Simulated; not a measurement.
**Single-point calculation of AlCu3**

System: AlCu3 (Fm-3m, 4 atoms in the cell).
Method: DFT LDA, scalar-relativistic, plane waves, PAW, no spin polarisation.

The structure derives from a Materials Project entry.

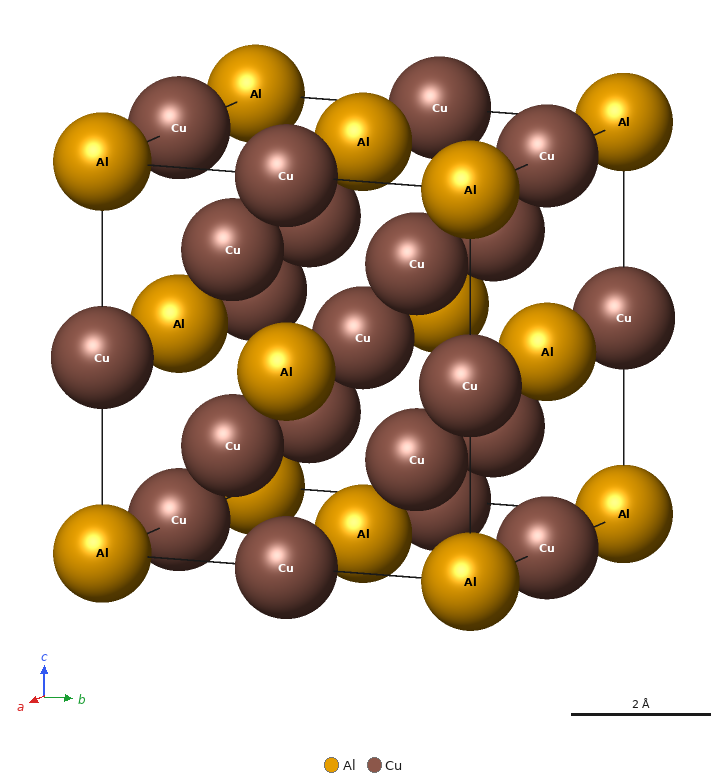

The input geometry (spheres-only view of the cell 4 times as large as that of the calculation, set on its symmetry axes, seen slightly off an axis).

## Input file
```yaml
crystal:
  lattice:
    - [0.0, 2.888010988, 2.888010988]
    - [2.888010988, 0.0, 2.888010988]
    - [2.888010988, 2.888010988, 0.0]
  atoms:
    - { symbol: Al, position: [0.0, 0.0, 0.0] }
    - { symbol: Cu, position: [0.5, 0.5, 0.5] }
    - { symbol: Cu, position: [0.25, 0.25, 0.25] }
    - { symbol: Cu, position: [0.75, 0.75, 0.75] }
basis:
  ecutwfc: 420
kpoints:
  mp_grid: { grid: [6, 6, 6] }
hamiltonian:
  xc: lda
scf:
  occupations: { method: gaussian, width: 0.1 }
output:
  forces: true
  stress: true
  eigenvalues: true
```

Launch command:
```bash
dft run input.yaml --threads 1 --pin off --max-ram 3072MiB --backend cpu --events-out ev --progress --plain --runs-dir out
```

## Log
```
Engine: dft, x86_64-unknown-linux-gnu
Pseudopotentials: kind: paw
Pseudopotential: Al, paw, valence charge 3, recommended cutoff 420 eV (normal), Al.paw
Pseudopotential: Cu, paw, valence charge 19, recommended cutoff 420 eV (normal), Cu.paw
Functional definition: SPW92
  exchange = slater_x
  correlation = pw_c
Crystal: 4 atoms, lattice volume = 48.176 Å³
Basis set: ecut = 420 eV, 941 PW (Γ)
Bands: 36, of which v1, the nominal top of the filled ones, is band 30 counted from 1 (29 counted from 0)
Symmetry: 48 space group operations
Space group: Fm-3m (ITA 225), of the structure as read, at distance tolerance 3.6e-5 Å
k-points: 16 of 216
Non-local potential: Al, projectors of the file, l = 0: 2, l = 1: 2, l = 2: 1
Non-local potential: Cu, projectors of the file, l = 0: 3, l = 1: 2, l = 2: 3, l = 3: 1
PAW form: soft (Blöchl's): semilocal exchange-correlation on the pseudo side does not see the compensation charge
PAW frozen core: Al, regenerated for the run's functional, and the local potential with it (the file was generated under x = pbe(κ = 0.804, μ = 0.2195149727645171), c = pbe(β = 0.06672455060314922))
PAW frozen core: Cu, regenerated for the run's functional, and the local potential with it (the file was generated under x = pbe(κ = 0.804, μ = 0.2195149727645171), c = pbe(β = 0.06672455060314922))
PAW one-centre angular grid: Al, 110 points (default); XC on 64 Gauss nodes
PAW one-centre angular grid: Cu, 590 points (default); XC on 64 Gauss nodes
Initial density: superposition of atomic densities (neutral atoms: chi_scale 0, normalization atom), corrected by the library's trained network
Initial wavefunctions: pseudopotential atomic-orbital guess
Functional: x = slater, c = lda
SCF iter   1: F=—  HF=-20180.744840 eV  |F-HF|=—  |Δ(HF+E_count)|=         —  Δρ=1.50e-2  dr2=4.32e-2  ethr=1.77e-3  ⟨swp⟩=5.2  Hψ=2032  notcnv=0  defer=1
preconditioner: auto → none  [insulator: Δε(μ)=0.114 eV  Ē_g=8.888 eV  σ=0.100 eV  W_gap=0.54  n_scr=14 (ndim 8)  ℏωp=32.1 eV  f_vac=0.000  D(μ)=1.03/eV (n_scr^D=8)  ε∞_Penn≈14.0]
SCF iter   2: F=—  HF=-20180.732564 eV  |F-HF|=—  |Δ(HF+E_count)|=   1.23e-2  Δρ=2.88e-3  dr2=3.62e-3  ethr=7.20e-5  ⟨swp⟩=2.4  Hψ=1127  notcnv=0  defer=19
SCF iter   3: F=—  HF=-20180.731592 eV  |F-HF|=—  |Δ(HF+E_count)|=   9.72e-4  Δρ=1.45e-3  dr2=4.15e-4  ethr=6.04e-6  ⟨swp⟩=2.0  Hψ=806  notcnv=0  defer=5
automatic band count: iteration 3 solves 35 bands in place of 36: the levels show a gap, and the empty bands left out lie too high to hold charge; the band table lists the bands solved (type scf.n_extra_bands for more)
SCF iter   4: F=—  HF=-20180.731576 eV  |F-HF|=—  |Δ(HF+E_count)|=   1.60e-5  Δρ=9.60e-5  dr2=2.62e-6  ethr=6.91e-7  ⟨swp⟩=1.3  Hψ=690  notcnv=0  defer=5
SCF iter   5: F=—  HF=-20180.731566 eV  |F-HF|=—  |Δ(HF+E_count)|=   1.00e-5  Δρ=6.14e-5  dr2=1.01e-6  ethr=4.37e-9  ⟨swp⟩=2.0  Hψ=1001  notcnv=0  defer=5
SCF iter   6: F=—  HF=-20180.731566 eV  |F-HF|=—  |Δ(HF+E_count)|=   2.10e-7  Δρ=2.30e-5  dr2=1.54e-7  ethr=1.68e-9  ⟨swp⟩=2.0  Hψ=652  notcnv=0  defer=5
SCF iter   7: F=-20180.731566 eV  HF=-20180.731566 eV  |F-HF|=1.10e-8  |Δ(HF+E_count)|=   2.87e-8  Δρ=5.15e-6  dr2=7.83e-9  ethr=1.67e-10  ⟨swp⟩=4.9  Hψ=1849  notcnv=0
SCF 1 converged in 7 iterations: F = -20180.731566 eV  dr2 = 7.83e-9
  greatest PAW one-centre occupation: 1.000 electrons in one spin orbital (limit 2), on the Cu atom at site 1 (counted from 0), in its partial waves of l = 0
```

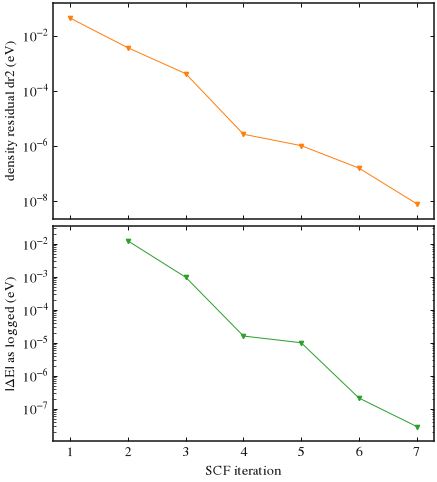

Convergence of the self-consistent field: density residual dr2 and size of the energy change against the SCF iteration. The residual falls at every step.

```
SCF converged after 7 iterations
Free energy (F): -20180.731566 eV
Harris-Foulkes:  -20180.731566 eV  (|F-HF|=1.10e-8)
Internal energy: -20180.726117 eV  (E = F + TS)
E sigma→0 (E₀):  -20180.728842 eV
Entropy (-TS):   -0.005449 eV (-1.362 meV/atom)
Fermi energy:    15.066511 eV
--- Per-component energies (eV) ---
  E_band       = -1165.294914
  E_kinetic    = 927.408335
  E_local      = -13896.384302  (includes V_loc(G=0)·N_el)
  E_nonlocal   = 1189.944502
  E_hartree    = 6174.183614
  E_xc         = -309.131277
  E_vxc        = -379.249252  (∫ρ·V_xc dr)
  E_paw        = -5220.389152  (= ΣΔE_a)
  E_vpaw       = -1355.385926  (= ΣTr[D̂ρ^β])
  E_aug_tail   = 0.000667  (compensation charges beyond the density's cutoff)
  E_ewald      = -9047.763201
  E_core_change = 1.404697  (= ΣΔE_core)
  E_smearing   = -0.005449  (= −TS)
  E_closure    = -0.000000  (closes the sum)
  Σ components = -20180.731566   (vs F -20180.731566, Δ=0.00e0)
--- Forces (eV/Å), atoms counted from 1 ---
  atom   1  Al    -0.00000000    -0.00000000     0.00000000
  atom   2  Cu     0.00000000     0.00000000     0.00000000
  atom   3  Cu     0.00000000    -0.00000000     0.00000000
  atom   4  Cu    -0.00000000     0.00000000    -0.00000000
  max |Σ_I F_I| component: 1.85e-17 eV/Å
--- Stress (GPa, compression-positive) ---
       -6.022561       0.000000      -0.000000
       -0.000000      -6.022561       0.000000
        0.000000       0.000000      -6.022561
  P = ⅓ Tr σ = -6.0226 GPa (-60.226 kbar)
--- Band table (eV; the first three rows and the last of 16) ---
  k-point 0: bands = ["-97.3407", "-97.3383", "-97.0198", "-55.1577", "-55.1577", "-55.1577", "-55.1492", "-55.1492", "-55.1492", "-54.8322", "-54.8322", "-54.8322", "4.4157", "10.3090", "10.3090", "10.3913", "10.3913", "10.3913", "11.2145", "11.2145", "11.2145", "12.2467", "12.2467", "12.2467", "12.4317", "12.4317", "12.5529", "12.5529", "18.8108", "18.8108", "18.8108", "19.2294", "19.2294", "19.2294", "20.0242"]
  k-point 1: bands = ["-97.3405", "-97.3384", "-97.0199", "-55.1581", "-55.1573", "-55.1573", "-55.1498", "-55.1498", "-55.1487", "-54.8324", "-54.8320", "-54.8320", "4.7999", "10.2341", "10.2718", "10.2718", "10.5896", "10.5896", "11.1866", "11.1866", "11.1900", "11.9836", "12.0675", "12.0675", "12.4980", "12.4980", "12.5410", "12.5410", "15.8496", "17.9918", "17.9918", "19.1574", "19.8897", "19.8897", "20.9997"]
  k-point 2: bands = ["-97.3400", "-97.3388", "-97.0200", "-55.1569", "-55.1564", "-55.1564", "-55.1512", "-55.1512", "-55.1496", "-54.8329", "-54.8315", "-54.8315", "5.9143", "9.4442", "10.3630", "10.3630", "10.8430", "10.8430", "10.8782", "11.1631", "11.1631", "11.7447", "11.7625", "11.7625", "12.4596", "12.4596", "12.5852", "12.5852", "13.5942", "17.5880", "17.5880", "18.7442", "18.7786", "18.7786", "20.6547"]
  k-point 15: bands = ["-97.3395", "-97.3392", "-97.0201", "-55.1635", "-55.1595", "-55.1588", "-55.1501", "-55.1455", "-55.1450", "-54.8338", "-54.8315", "-54.8304", "8.4085", "8.8896", "9.6801", "9.8040", "10.9810", "11.0533", "11.1780", "11.2719", "11.4532", "11.4966", "11.8598", "11.9784", "12.4056", "12.5659", "12.6735", "12.7031", "12.7934", "13.0019", "13.0722", "18.8373", "19.0638", "22.6114", "22.6729"]
```

## Summary

| quantity | value |
| --- | --- |
| outcome | converged |
| space group (tolerance 0.01 Å) | Fm-3m (225) |
| electrons treated | 60 |
| free energy | −20180.7316 eV |
| Fermi energy | 15.067 eV |
| gap on the k-point mesh | none (metallic) |
| pressure | −6.02 GPa |
| largest force (length of the vector) | under 0.001 eV/Å |
| hardware | 1 thread of Intel Xeon @ 2.50GHz (Skylake/Cascade Lake), 189 GiB of memory available, shared host |
| wall time | 6.3 s (CPU time 3.4 s; the host was busy) |
| peak memory | 0.32 GiB |

## Remarks

The cell is under a tension of 6.0 GPa at this level, so it is not at its equilibrium volume.
